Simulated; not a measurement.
# Run report: Hf$_{8}$CuSi$_{7}$O$_{32}$, single-point calculation (part 1 of 2)

System: Hf$_{8}$CuSi$_{7}$O$_{32}$ (defect cell, 48 atoms in the cell).
Method: DFT, PBE, plane waves, PAW, spin-polarised.

The structure derives from an entry of the Crystallography Open Database.

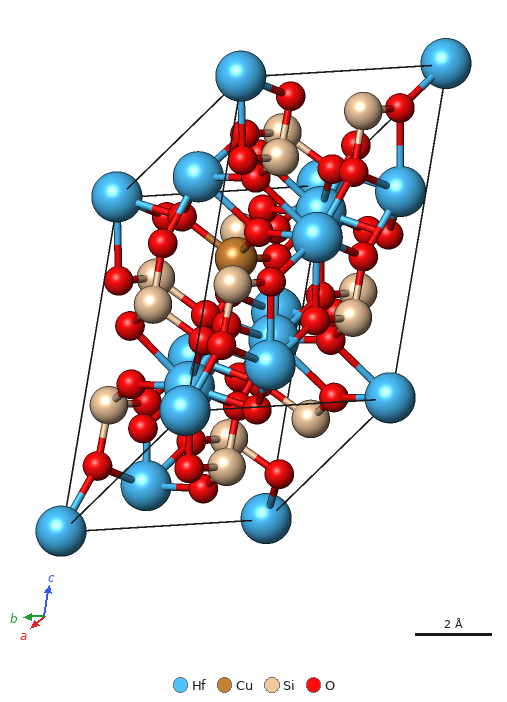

The input geometry (ball-and-stick view of the cell of the calculation, seen at an oblique angle). An atom can appear more than once, as a periodic image.

**Input**
```yaml
crystal:
  lattice:
    - [0.0, -6.6454903868, -6.014447509]
    - [6.6454903868, 0.0, 6.014447509]
    - [-6.6454903868, 0.0, 6.014447509]
  atoms:
    - { symbol: Hf, position: [0.0, 0.125, 0.625] }
    - { symbol: Hf, position: [0.5, 0.8778795064, 0.8778795064] }
    - { symbol: Hf, position: [0.0, 0.625, 0.125] }
    - { symbol: Hf, position: [0.5, 0.3721204936, 0.3721204936] }
    - { symbol: Hf, position: [-0.0043988664, 0.5002462016, 0.5002462016] }
    - { symbol: Hf, position: [0.5, 0.245354932, 0.7497537984] }
    - { symbol: Hf, position: [0.0043988664, 0.004645068, 0.004645068] }
    - { symbol: Hf, position: [0.5, 0.7497537984, 0.245354932] }
    - { symbol: Cu, position: [0.5, 0.625, 0.625], spin: 2.0 }
    - { symbol: Si, position: [0.0, 0.375, 0.875] }
    - { symbol: Si, position: [0.5, 0.125, 0.125] }
    - { symbol: Si, position: [0.0, 0.875, 0.375] }
    - { symbol: Si, position: [0.0041446, 0.2539547306, 0.2539547306] }
    - { symbol: Si, position: [0.5, -0.0039547306, 0.5001898694] }
    - { symbol: Si, position: [-0.0041446, 0.7498101306, 0.7498101306] }
    - { symbol: Si, position: [0.5, 0.5001898694, -0.0039547306] }
    - { symbol: O, position: [0.185139483, 0.2519308842, 0.2519308842] }
    - { symbol: O, position: [0.6841705755, -0.0025631607, 0.5026170563] }
    - { symbol: O, position: [0.1830146742, 0.7554106442, 0.7554106442] }
    - { symbol: O, position: [0.6841705755, 0.5026170563, -0.0025631607] }
    - { symbol: O, position: [0.5, 0.6167767776, 0.4237397366] }
    - { symbol: O, position: [-0.0043146688, 0.3744660575, 0.6906094632] }
    - { symbol: O, position: [0.5, 0.1274012886, 0.9433896541] }
    - { symbol: O, position: [1.0043146688, 0.8787807263, 0.194924132] }
    - { symbol: O, position: [0.3158294245, 0.3184464808, 0.8132662638] }
    - { symbol: O, position: [0.8169853258, 0.07239597, 0.07239597] }
    - { symbol: O, position: [0.3158294245, 0.8132662638, 0.3184464808] }
    - { symbol: O, position: [0.814860517, 0.5667914011, 0.5667914011] }
    - { symbol: O, position: [0.5, 0.4237397366, 0.6167767776] }
    - { symbol: O, position: [0.0043146688, 0.194924132, 0.8787807263] }
    - { symbol: O, position: [0.5, 0.9433896541, 0.1274012886] }
    - { symbol: O, position: [-0.0043146688, 0.6906094632, 0.3744660575] }
    - { symbol: O, position: [0.3069629589, 0.6332232224, 0.6332232224] }
    - { symbol: O, position: [0.8161434057, 0.3712192737, 0.8755339425] }
    - { symbol: O, position: [0.3159883655, 0.1225987114, 0.1225987114] }
    - { symbol: O, position: [0.8161434057, 0.8755339425, 0.3712192737] }
    - { symbol: O, position: [0.5, 0.6832085989, 0.9980691158] }
    - { symbol: O, position: [0.005180217, 0.4367337362, 0.2525631607] }
    - { symbol: O, position: [0.5, 0.17760403, 0.4945893558] }
    - { symbol: O, position: [-0.005180217, 0.9315535192, 0.7473829437] }
    - { symbol: O, position: [0.6930370411, 0.8262602634, 0.8262602634] }
    - { symbol: O, position: [0.1838565943, 0.5593905368, 0.055075868] }
    - { symbol: O, position: [0.6840116345, 0.3066103459, 0.3066103459] }
    - { symbol: O, position: [0.1838565943, 0.055075868, 0.5593905368] }
    - { symbol: O, position: [0.005180217, 0.2525631607, 0.4367337362] }
    - { symbol: O, position: [0.5, 0.9980691158, 0.6832085989] }
    - { symbol: O, position: [-0.005180217, 0.7473829437, 0.9315535192] }
    - { symbol: O, position: [0.5, 0.4945893558, 0.17760403] }
  host:
    lattice:
      - [-3.3227451934, 3.3227451934, 3.0072237545]
      - [3.3227451934, -3.3227451934, 3.0072237545]
      - [3.3227451934, 3.3227451934, -3.0072237545]
    atoms:
      - { symbol: Hf, position: [0.75, 0.25, 0.5] }
      - { symbol: Hf, position: [0.0, 0.0, 0.0] }
      - { symbol: Si, position: [0.25, 0.75, 0.5] }
      - { symbol: Si, position: [0.5, 0.5, 0.0] }
      - { symbol: O, position: [0.1347369474, 0.3189317713, 0.8158051761] }
      - { symbol: O, position: [0.0689317713, 0.7531265952, 0.6841948239] }
      - { symbol: O, position: [0.5031265952, 0.3189317713, 0.1841948239] }
      - { symbol: O, position: [0.0689317713, 0.3847369474, 0.3158051761] }
      - { symbol: O, position: [0.6152630526, 0.9310682287, 0.6841948239] }
      - { symbol: O, position: [0.6810682287, 0.8652630526, 0.1841948239] }
      - { symbol: O, position: [0.2468734048, 0.9310682287, 0.3158051761] }
      - { symbol: O, position: [0.6810682287, 0.4968734048, 0.8158051761] }
basis:
  xc_grid: 2
kpoints:
  mp_grid: { grid: [1, 1, 1], shift: [0.5, 0.5, 0.5] }
hamiltonian:
  xc: pbe
scf:
  occupations: { method: gaussian, width: 0.01 }
output:
  forces: true
  eigenvalues: true
magnetization:
  spin_polarized: true
accuracy: low
```

Run on 4 threads of Oxide Virtual Turin-like (Zen 5), 32 GiB of memory available, shared host.

Launched with:
```bash
dft run input.yaml --threads 4 --pin off --max-ram 10240MiB --backend cpu --events-out ev --progress --plain --runs-dir out
```

**The program's output**
```
Engine: dft, x86_64-unknown-linux-gnu
Pseudopotentials: kind: paw
Pseudopotential: Hf, paw, valence charge 26, recommended cutoff 420 eV (normal), Hf.paw
Pseudopotential: Cu, paw, valence charge 19, recommended cutoff 420 eV (normal), Cu.paw
Pseudopotential: Si, paw, valence charge 4, recommended cutoff 420 eV (normal), Si.paw
Pseudopotential: O, paw, valence charge 6, recommended cutoff 420 eV (normal), O.paw
Functional definition: PBE
  parameter kappa = 0.804
  parameter beta = 0.06672455060314922
  exchange = pbe_x(kappa = kappa, mu = beta*pi^2/3)
  correlation = pbe_c(beta = beta)
Crystal: 48 atoms, lattice volume = 531.227 Å³
Basis set: ecut = 420 eV, 10349 PW (Γ), exchange–correlation on 120×120×120 points (8 copies of the dense FFT grid, shifted against one another)
Bands: 273, of which v1, the nominal top of the filled ones, is band 224 counted from 1 (223 counted from 0)
Symmetry: 8 space group operations
Space group: I-42m (ITA 121), of the structure as read, at distance tolerance 8.1e-5 Å
Magnetic group: BNS 121.327 (UNI 987), of the structure as read, at distance tolerance 8.1e-5 Å
k-points: 1
Non-local potential: Hf, projectors of the file, l = 0: 3, l = 1: 2, l = 2: 2, l = 3: 3
Non-local potential: Cu, projectors of the file, l = 0: 3, l = 1: 2, l = 2: 3, l = 3: 1
Non-local potential: Si, projectors of the file, l = 0: 2, l = 1: 2, l = 2: 2
Non-local potential: O, projectors of the file, l = 0: 2, l = 1: 2, l = 2: 1
PAW form: soft (Blöchl's): semilocal exchange-correlation on the pseudo side does not see the compensation charge
PAW one-centre angular grid: Hf, 590 points (default); XC on 64 Gauss nodes
PAW one-centre angular grid: Cu, 590 points (default); XC on 64 Gauss nodes
PAW one-centre angular grid: Si, 110 points (default); XC on 64 Gauss nodes
PAW one-centre angular grid: O, 110 points (default); XC on 64 Gauss nodes
Initial density: superposition of atomic densities (chi_scale 0.1, normalization cell, long waves kept (reshape's long-wave potential 0.10 eV rms))
Starting moments: Σ|m| = 2 μB on 1 of 48 sites
Initial wavefunctions: pseudopotential atomic-orbital guess
Functional: x = pbe(κ = 0.804, μ = 0.2195149727645171), c = pbe(β = 0.06672455060314922)
SCF iter   1: F=—  HF=-155099.402443 eV  |F-HF|=—  |Δ(HF+E_count)|=         —  Δρ=8.07e-2 (↑6.31e-2 ↓8.07e-2)  dr2=1.50e2  dr2_m=9.40e-1  M=3.000 μB ∫|m|=3.061 μB  β_m=1.00  ethr=3.10e-3  ⟨swp⟩=6.0  Hψ=1788  notcnv=0  defer=58
preconditioner: auto → Resta (q_TF=auto, 2.651 Å⁻¹)  ε∞=5.3  [insulator: Δε(μ)=0.388 eV  Ē_g=15.120 eV  σ=0.010 eV  W_gap=1.00  n_scr=160 (ndim 8)  ℏωp=31.2 eV  f_vac=0.000  D(μ)=0.00/eV (n_scr^D=0)  ε∞_Penn≈5.3]
spin=Collinear: Resta preconditioning applied to the charge; magnetization (m = ρ↑ − ρ↓) channel mixes plain (no charge-response kernel on spin).
SCF iter   2: F=—  HF=-155080.120976 eV  |F-HF|=—  |Δ(HF+E_count)|=    1.93e1  Δρ=8.58e-2 (↑3.73e-2 ↓8.58e-2)  dr2=5.29e1  dr2_m=1.09e1  M=2.854 μB ∫|m|=2.874 μB  β_m=0.30  ethr=3.10e-3  ⟨swp⟩=3.5  Hψ=1299  notcnv=0  defer=84
SCF iter   3: F=—  HF=-155072.679980 eV  |F-HF|=—  |Δ(HF+E_count)|=    7.44e0  Δρ=4.14e-2 (↑3.42e-2 ↓4.14e-2)  dr2=3.56e1  dr2_m=1.47e-1  M=3.000 μB ∫|m|=3.063 μB  β_m=1.00  ethr=3.10e-3  ⟨swp⟩=3.5  Hψ=1164  notcnv=0  defer=84
SCF iter   4: F=—  HF=-155065.263849 eV  |F-HF|=—  |Δ(HF+E_count)|=    7.42e0  Δρ=2.72e-2 (↑1.93e-2 ↓2.72e-2)  dr2=1.69e0  dr2_m=2.19e0  M=3.000 μB ∫|m|=3.034 μB  β_m=0.30  ethr=3.10e-3  ⟨swp⟩=3.0  Hψ=1081  notcnv=0  defer=84
SCF iter   5: F=—  HF=-155065.439323 eV  |F-HF|=—  |Δ(HF+E_count)|=   1.75e-1  Δρ=2.01e-2 (↑1.37e-2 ↓2.01e-2)  dr2=7.01e-1  dr2_m=1.20e0  M=3.000 μB ∫|m|=3.044 μB  β_m=0.30  ethr=3.77e-4  ⟨swp⟩=2.0  Hψ=954  notcnv=0  defer=84
SCF iter   6: F=—  HF=-155065.810202 eV  |F-HF|=—  |Δ(HF+E_count)|=   3.71e-1  Δρ=1.27e-2 (↑9.99e-3 ↓1.27e-2)  dr2=2.53e-1  dr2_m=5.73e-1  M=3.000 μB ∫|m|=3.055 μB  β_m=0.30  ethr=1.57e-4  ⟨swp⟩=3.0  Hψ=918  notcnv=0  defer=84
SCF iter   7: F=—  HF=-155065.856602 eV  |F-HF|=—  |Δ(HF+E_count)|=   4.64e-2  Δρ=7.62e-3 (↑7.62e-3 ↓6.38e-3)  dr2=3.67e-2  dr2_m=2.26e-1  M=3.000 μB ∫|m|=3.065 μB  β_m=1.00  ethr=5.66e-5  ⟨swp⟩=3.0  Hψ=926  notcnv=0  defer=84
SCF iter   8: F=—  HF=-155065.889213 eV  |F-HF|=—  |Δ(HF+E_count)|=   3.26e-2  Δρ=1.25e-3 (↑8.00e-4 ↓1.25e-3)  dr2=8.96e-3  dr2_m=2.92e-3  M=3.000 μB ∫|m|=3.087 μB  β_m=0.30  ethr=8.20e-6  ⟨swp⟩=3.0  Hψ=1015  notcnv=0  defer=84
SCF iter   9: F=—  HF=-155065.905603 eV  |F-HF|=—  |Δ(HF+E_count)|=   1.64e-2  Δρ=9.34e-4 (↑7.11e-4 ↓9.34e-4)  dr2=8.36e-3  dr2_m=9.13e-4  M=3.000 μB ∫|m|=3.090 μB  β_m=1.00  ethr=2.00e-6  ⟨swp⟩=2.0  Hψ=1005  notcnv=0  defer=84
SCF iter  10: F=—  HF=-155065.910568 eV  |F-HF|=—  |Δ(HF+E_count)|=   4.96e-3  Δρ=8.39e-4 (↑3.70e-4 ↓8.39e-4)  dr2=1.69e-3  dr2_m=1.47e-3  M=3.000 μB ∫|m|=3.094 μB  β_m=0.30  ethr=1.87e-6  ⟨swp⟩=2.0  Hψ=919  notcnv=0  defer=84
SCF iter  11: F=—  HF=-155065.913674 eV  |F-HF|=—  |Δ(HF+E_count)|=   3.11e-3  Δρ=5.51e-4 (↑3.17e-4 ↓5.51e-4)  dr2=6.75e-4  dr2_m=7.49e-4  M=3.000 μB ∫|m|=3.096 μB  β_m=0.30  ethr=3.78e-7  ⟨swp⟩=2.0  Hψ=912  notcnv=0  defer=84
SCF iter  12: F=—  HF=-155065.915453 eV  |F-HF|=—  |Δ(HF+E_count)|=   1.78e-3  Δρ=3.15e-4 (↑3.15e-4 ↓1.37e-4)  dr2=6.06e-4  dr2_m=1.01e-4  M=3.000 μB ∫|m|=3.097 μB  β_m=0.30  ethr=1.51e-7  ⟨swp⟩=2.0  Hψ=912  notcnv=0  defer=84
SCF iter  13: F=—  HF=-155065.916225 eV  |F-HF|=—  |Δ(HF+E_count)|=   7.72e-4  Δρ=3.50e-4 (↑2.17e-4 ↓3.50e-4)  dr2=9.83e-5  dr2_m=3.86e-4  M=3.000 μB ∫|m|=3.097 μB  β_m=0.30  ethr=1.35e-7  ⟨swp⟩=2.0  Hψ=911  notcnv=0  defer=84
Mixer restart at iter 13: flushing history
spin-set hold released at iteration 13 (site moments contracting): the magnetisation degrees of freedom join the quasi-Newton model from the next iteration; the mixer history was flushed
SCF iter  14: F=—  HF=-155065.915295 eV  |F-HF|=—  |Δ(HF+E_count)|=   9.30e-4  Δρ=2.04e-4 (↑1.89e-4 ↓2.04e-4)  dr2=8.57e-6  dr2_m=1.87e-4  M=3.000 μB ∫|m|=3.098 μB  β_m=0.62  ethr=2.20e-8  ⟨swp⟩=2.0  Hψ=909  notcnv=0  defer=84
SCF iter  15: F=—  HF=-155065.916027 eV  |F-HF|=—  |Δ(HF+E_count)|=   7.32e-4  Δρ=6.61e-4 (↑6.66e-5 ↓6.61e-4)  dr2=2.10e-3  dr2_m=4.56e-4  M=3.000 μB ∫|m|=3.100 μB  β_m=0.62  ethr=1.92e-9  ⟨swp⟩=3.0  Hψ=1358  notcnv=0  defer=84
SCF iter  16: F=—  HF=-155065.915797 eV  |F-HF|=—  |Δ(HF+E_count)|=   2.30e-4  Δρ=3.40e-5 (↑2.40e-5 ↓3.40e-5)  dr2=4.32e-6  dr2_m=3.33e-6  M=3.000 μB ∫|m|=3.100 μB  β_m=0.76  ethr=1.92e-9  ⟨swp⟩=3.0  Hψ=1293  notcnv=0  defer=84
SCF iter  17: F=—  HF=-155065.915818 eV  |F-HF|=—  |Δ(HF+E_count)|=   2.13e-5  Δρ=2.44e-5 (↑8.24e-6 ↓2.44e-5)  dr2=3.08e-6  dr2_m=6.33e-7  M=3.000 μB ∫|m|=3.100 μB  β_m=0.80  ethr=9.67e-10  ⟨swp⟩=2.0  Hψ=992  notcnv=0  defer=84
SCF iter  18: F=—  HF=-155065.915818 eV  |F-HF|=—  |Δ(HF+E_count)|=   2.82e-7  Δρ=2.72e-5 (↑6.78e-6 ↓2.72e-5)  dr2=4.25e-6  dr2_m=6.12e-7  M=3.000 μB ∫|m|=3.100 μB  β_m=0.70  ethr=6.89e-10  ⟨swp⟩=2.0  Hψ=808  notcnv=0  defer=84
SCF iter  19: F=—  HF=-155065.915818 eV  |F-HF|=—  |Δ(HF+E_count)|=   5.53e-7  Δρ=7.41e-6 (↑2.22e-6 ↓7.41e-6)  dr2=3.52e-7  dr2_m=3.92e-8  M=3.000 μB ∫|m|=3.100 μB  β_m=0.65  ethr=6.89e-10  ⟨swp⟩=2.0  Hψ=773  notcnv=0  defer=84
SCF iter  20: F=-155065.915818 eV  HF=-155065.915818 eV  |F-HF|=2.15e-9  |Δ(HF+E_count)|=   3.90e-8  Δρ=1.29e-6 (↑4.22e-7 ↓1.29e-6)  dr2=8.32e-9  dr2_m=2.09e-9  M=3.000 μB ∫|m|=3.101 μB  ethr=2.24e-11  ⟨swp⟩=10.5  Hψ=2880  notcnv=0
SCF 1 converged in 20 iterations: F = -155065.915818 eV  dr2 = 8.32e-9
  greatest PAW one-centre occupation: 1.000 electrons in one spin orbital (limit 2), on the Cu atom at site 8 (counted from 0), in its partial waves of l = 0
```

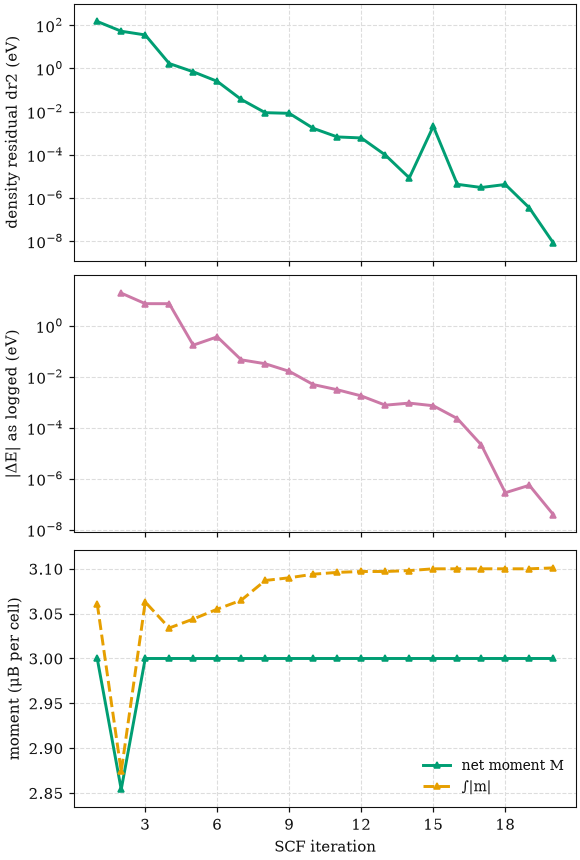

Convergence of the self-consistent field: density residual dr2, size of the energy change and magnetic moment against the SCF iteration. The residual comes down, with one marked jump up, by a factor of about 250, at step 15. The net moment starts and ends at 3.0 μB per cell.

```
SCF converged after 20 iterations
Magnetization: 3.0000 μB (225.0000 up, 222.0000 down)
Absolute magnetization: 3.1049 μB (∫|ρ↑−ρ↓|, with the PAW one-centre terms)
Spin contamination: 0.0065 ħ² per cell (⟨S²⟩ above its minimum at these occupations)
```

The run behind this (48 atoms in its input) took 9.2 s on 4 threads of virtual AMD Turin (Zen 5). The machine was shared, and the program was a development build.
